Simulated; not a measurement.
# CH2BBr (SMILES B=CBr): one structure at several levels

Aim: energy, forces and dipole at a structure displaced at random from a GFN2-xTB minimum, from CCSD(T) and from density functionals.

Computed with an electronic-structure code, Gaussian basis. Level: single points in def2-TZVPP.

Correlated methods freeze the cores. Filled d shells of the heavier atoms are correlated. B3LYP uses VWN-RPA correlation.

## 1. Starting geometry

SMILES `B=CBr`, 5 atoms, charge 0, spin multiplicity 1.

Atoms are counted from 1 here; the program's logs count them from 0.

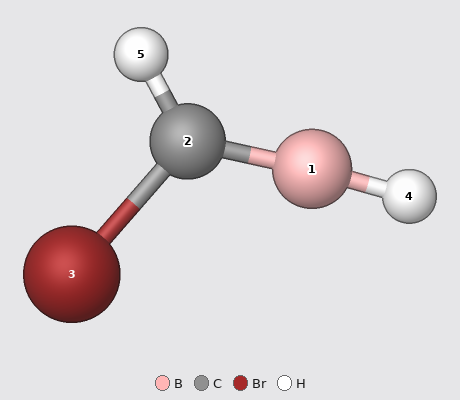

As it starts; boron pink, carbon grey, bromine red, hydrogen white; atoms are numbered from 1 in the order of the file.

Coordinates:

```xyz
5
charge 0, multiplicity 1
B    -0.7763    0.3063   -0.4628
C     0.3802    0.1110    0.2951
Br    1.2017   -1.6311    0.3064
H    -1.7081    0.3940   -1.0632
H     0.9376    0.7928    0.9136
```

## 2. CCSD(T)/def2-TZVPP

The input, run/in.yaml:

```yaml
crystal:
  periodic: [false, false, false]
  atoms:
    - {symbol: B, position_ang: [-0.776300, 0.306300, -0.462800]}
    - {symbol: C, position_ang: [0.380200, 0.111000, 0.295100]}
    - {symbol: Br, position_ang: [1.201700, -1.631100, 0.306400]}
    - {symbol: H, position_ang: [-1.708100, 0.394000, -1.063200]}
    - {symbol: H, position_ang: [0.937600, 0.792800, 0.913600]}
basis:
  gaussian: {orbitals: def2-TZVPP}
correlation: {method: ccsd_t}
output: {forces: true}
```

The command line of these runs was not kept.

Log:

```text
Functional definition: HF
  name "HF"
  cite "Fock, Z. Phys. 61, 126 (1930) doi:10.1007/BF01340294"
  parent pbe
  exchange = exact_x
  correlation = 0
861 factors; integrals over basis functions are off by at most 9.5e-4 eV
mean field evaluation 1: about -71729.4485 eV, gradient 2.2e1 eV
mean field evaluation 2: about -71729.6019 eV, gradient 2.2e1 eV
mean field evaluation 4: about -71731.1479 eV, gradient 3.3e0 eV
mean field evaluation 8: about -71731.1942 eV, gradient 2.7e-1 eV
mean field evaluation 16: about -71731.1949 eV, gradient 1.8e-6 eV
mean field -71731.19494723 eV, -2636.0727931604 hartree, gradient 1.8e-6 eV, S^2 0.000000; 0 other end points of the search recorded, 0 dependent functions left out
11 core orbitals not correlated: weight in the atoms' cores, before any rotation towards them, 1.000 or more for the frozen orbitals, at most 0.000 for the correlated occupied ones
reference -71731.19494723 eV, -2636.0727931604 hartree; 13, 13 occupied and 114, 114 virtual orbitals, 861 factors
second order -14.26911422 eV of doubles, -0.00000000 eV of singles
cycle   1  -14.43191834 eV  change   -1.6e-1 eV  update   8.3e-2
cycle   2  -14.81874726 eV  change   -3.9e-1 eV  update   2.6e-2
cycle   3  -14.88837307 eV  change   -7.0e-2 eV  update   1.3e-2
cycle   4  -14.87837327 eV  change    1.0e-2 eV  update   3.6e-3
cycle   5  -14.87931573 eV  change   -9.4e-4 eV  update   1.7e-3
cycle   6  -14.87983129 eV  change   -5.2e-4 eV  update   4.4e-4
cycle   7  -14.87964474 eV  change    1.9e-4 eV  update   2.0e-4
cycle   8  -14.87966275 eV  change   -1.8e-5 eV  update   8.4e-5
cycle   9  -14.87968005 eV  change   -1.7e-5 eV  update   3.9e-5
cycle  10  -14.87965899 eV  change    2.1e-5 eV  update   1.7e-5
cycle  11  -14.87966225 eV  change   -3.3e-6 eV  update   7.0e-6
cycle  12  -14.87966608 eV  change   -3.8e-6 eV  update   2.4e-6
perturbative correction -0.61992368 eV, -0.0227817749 hartree
the calculation of the forces begins
Total energy: -71746.69453698 eV, -2636.6423925778 hartree
Atom 0 at    -0.776300     0.306300    -0.462800 Å, force     1.768470    -0.453618     1.109492 eV/Å
Atom 1 at     0.380200     0.111000     0.295100 Å, force     0.156401    -0.192813     0.039610 eV/Å
Atom 2 at     1.201700    -1.631100     0.306400 Å, force    -0.271479     0.192703    -0.133940 eV/Å
Atom 3 at    -1.708100     0.394000    -1.063200 Å, force    -1.565713     0.234485    -1.016025 eV/Å
Atom 4 at     0.937600     0.792800     0.913600 Å, force    -0.087680     0.219243     0.000863 eV/Å
Dipole moment:    -0.235829     0.276546    -0.073651 e Å
```

Wall time 54 s (4 threads, shared host); peak memory 1.3 GiB.

## 3. PBE0-D4/def2-TZVPP

run/in.yaml: that of step 2 with these lines changed.

```diff
@@ -10,3 +10,3 @@
   gaussian: {orbitals: def2-TZVPP}
-correlation: {method: ccsd_t}
-output: {forces: true}
+hamiltonian: {xc: pbe0, dispersion: d4}
+output: {forces: true, orbitals: {seedname: orbitals}}
```

The log in run was not kept; the run's report gives a total energy of -71780.036159 eV.

Wall time 1.2 s (4 threads, shared host); peak memory 0.24 GiB.

## 4. wB97M-V/def2-TZVPP

run/in.yaml: that of step 3 with these lines changed.

```diff
@@ -10,3 +10,3 @@
   gaussian: {orbitals: def2-TZVPP}
-hamiltonian: {xc: pbe0, dispersion: d4}
-output: {forces: true, orbitals: {seedname: orbitals}}
+hamiltonian: {xc: {name: wB97M-V}}
+output: {forces: true}
```

The log in run was not kept; the run's report gives a total energy of -71785.706367 eV.

Run time: 3.5 s. Hardware: 4 threads, shared host; peak memory 0.32 GiB.

## 5. r2SCAN-D4/def2-TZVPP

run/in.yaml: that of step 4 with these lines changed.

```diff
@@ -10,3 +10,3 @@
   gaussian: {orbitals: def2-TZVPP}
-hamiltonian: {xc: {name: wB97M-V}}
+hamiltonian: {xc: r2scan, dispersion: d4}
 output: {forces: true}
```

The log in run was not kept; the run's report gives a total energy of -71788.861627 eV.

It took 1.7 s on 4 threads, shared host; peak memory 0.16 GiB.

## 6. PBE-D4/def2-TZVPP

run/in.yaml: that of step 5 with these lines changed.

```diff
@@ -10,3 +10,3 @@
   gaussian: {orbitals: def2-TZVPP}
-hamiltonian: {xc: r2scan, dispersion: d4}
+hamiltonian: {xc: pbe, dispersion: d4}
 output: {forces: true}
```

The log in run was not kept; the run's report gives a total energy of -71777.405508 eV.

Run time: 0.9 s. Hardware: 4 threads, shared host; peak memory 0.14 GiB.

## 7. B3LYP-D4/def2-TZVPP

run/in.yaml: that of step 6 with these lines changed.

```diff
@@ -10,3 +10,3 @@
   gaussian: {orbitals: def2-TZVPP}
-hamiltonian: {xc: pbe, dispersion: d4}
+hamiltonian: {xc: {name: B3LYP}, dispersion: d4}
 output: {forces: true}
```

Log:

```text
Functional definition: B3LYP
  name "B3LYP"
  cite "Stephens, Devlin, Chabalowski & Frisch, J. Phys. Chem. 98, 11623 (1994) doi:10.1021/j100096a001"
  cite "Becke, Phys. Rev. A 38, 3098 (1988) doi:10.1103/PhysRevA.38.3098"
  cite "Lee, Yang & Parr, Phys. Rev. B 37, 785 (1988) doi:10.1103/PhysRevB.37.785"
  cite "Vosko, Wilk & Nusair, Can. J. Phys. 58, 1200 (1980) doi:10.1139/p80-159"
  parameter a0 = 0.2
  parameter ax = 0.72
  parameter ac = 0.81
  exchange = (1 - a0 - ax)*slater_x + ax*b88_x + a0*exact_x
  correlation = (1 - ac)*vwn_rpa_c + ac*lyp_c
880 factors; their error is unknown
mean field evaluation 1: about -71784.6826 eV, gradient 5.3e1 eV
mean field evaluation 2: about -71773.5251 eV, gradient 7.7e1 eV
mean field evaluation 4: about -71791.0576 eV, gradient 5.1e0 eV
mean field evaluation 8: about -71791.1334 eV, gradient 2.3e-1 eV
mean field evaluation 16: about -71791.4767 eV, gradient 7.8e-4 eV
mean field -71791.47670490 eV, -2638.2881068944 hartree, gradient 3.3e-5 eV, S^2 0.000000; 0 other end points of the search recorded, 0 dependent functions left out
the calculation of the forces begins
reference -71791.47692923 eV, -2638.2881151382 hartree; 24, 24 occupied and 114, 114 virtual orbitals, 880 factors
Total energy: -71791.62561376 eV, -2638.2935791941 hartree
Atom 0 at    -0.776300     0.306300    -0.462800 Å, force     2.186605    -0.520527     1.394889 eV/Å
Atom 1 at     0.380200     0.111000     0.295100 Å, force    -0.476916     0.092346    -0.321304 eV/Å
Atom 2 at     1.201700    -1.631100     0.306400 Å, force    -0.170219     0.034250    -0.113594 eV/Å
Atom 3 at    -1.708100     0.394000    -1.063200 Å, force    -1.442318     0.226986    -0.937925 eV/Å
Atom 4 at     0.937600     0.792800     0.913600 Å, force    -0.097152     0.166945    -0.022066 eV/Å
Dipole moment:    -0.235788     0.275011    -0.074072 e Å
```

Run time: 1.3 s. Hardware: 4 threads, shared host; peak memory 0.24 GiB.

## 8. r2SCAN0-D4/def2-TZVPP

run/in.yaml: that of step 7 with these lines changed.

```diff
@@ -10,3 +10,3 @@
   gaussian: {orbitals: def2-TZVPP}
-hamiltonian: {xc: {name: B3LYP}, dispersion: d4}
+hamiltonian: {xc: {name: r2SCAN0}, dispersion: d4}
 output: {forces: true}
```

The log in run was not kept; the run's report gives a total energy of -71788.644597 eV.

It took 2 s on 4 threads, shared host; peak memory 0.25 GiB.

## 9. Comparison

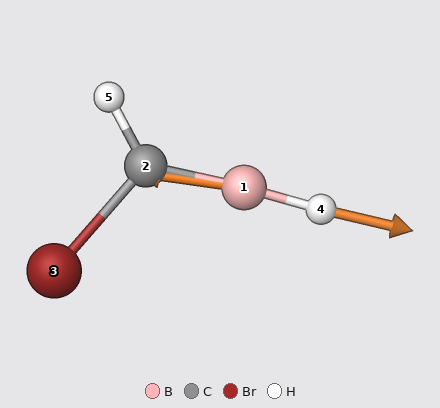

Forces at CCSD(T); the longest arrow is 2.14 eV/Å.

```
    method  RMS force component (eV/Å)  RMS error against CCSD(T) (eV/Å)  angle to CCSD(T) forces (°)  dipole (D)
   CCSD(T)                       0.746                         reference                    reference        1.78
   PBE0-D4                       0.896                             0.233                         12.5        1.82
   wB97M-V                       0.863                             0.251                         16.0        1.93
 r2SCAN-D4                       0.842                             0.190                         11.9        1.76
    PBE-D4                       0.845                             0.178                         10.7        1.55
  B3LYP-D4                       0.834                             0.250                         17.0        1.78
r2SCAN0-D4                       0.893                             0.260                         15.1        1.94
```

Energy less the free neutral atoms in their ground states at the same level (atoms from separate runs):

Differences are taken before rounding.

```
      method                    rung  energy less atoms (kJ/mol)  from CCSD(T) (kJ/mol)
      PBE-D4                     GGA                     -1693.4                 -112.4
   r2SCAN-D4                meta-GGA                     -1653.8                  -72.7
     PBE0-D4                  hybrid                     -1654.2                  -73.2
    B3LYP-D4                  hybrid                     -1640.7                  -59.7
  r2SCAN0-D4                  hybrid                     -1620.4                  -39.3
     wB97M-V  range-separated hybrid                     -1638.3                  -57.2
Hartree-Fock            wavefunction                     -1182.2                 +398.9
         MP2            wavefunction                     -1627.3                  -46.3
        CCSD            wavefunction                     -1547.9                  +33.2
     CCSD(T)            wavefunction                     -1581.1                      0
```

What each level took, beside its miss in the forces (shared host):

```
    method   time  RMS force error (eV/Å)
   CCSD(T)   54 s                       0
   PBE0-D4  1.2 s                   0.233
   wB97M-V  3.5 s                   0.251
 r2SCAN-D4  1.7 s                   0.190
    PBE-D4  0.9 s                   0.178
  B3LYP-D4  1.3 s                   0.250
r2SCAN0-D4    2 s                   0.260
```

## 10. Outcome

```
                                  quantity                                                                                               value
energy less free atoms, CCSD(T)/def2-TZVPP                                                                                      -1581.1 kJ/mol
                       RMS force component                                                                0.746 to 0.896 eV/Å over the methods
                           RMS force error  PBE0-D4 0.233, wB97M-V 0.251, r2SCAN-D4 0.190, PBE-D4 0.178, B3LYP-D4 0.250, r2SCAN0-D4 0.260 eV/Å
                    HOMO and LUMO, PBE0-D4                                                                                  -6.57 and -2.48 eV
                             T1 diagnostic                                                                                               0.010
```

In words: Against CCSD(T) the functionals' energies less atoms differ by -112.4 to -39.3 kJ/mol, PBE-D4 by -112.4 kJ/mol. The reference is not at the basis limit: in triple zeta CCSD(T) underbinds, which counts against methods that bind more; the gaps are no ranking. For forces PBE-D4 does best and r2SCAN0-D4 worst. Frozen-core CCSD(T) forces in triple zeta carry basis errors of their own, and this is one geometry, so small gaps rank nothing.
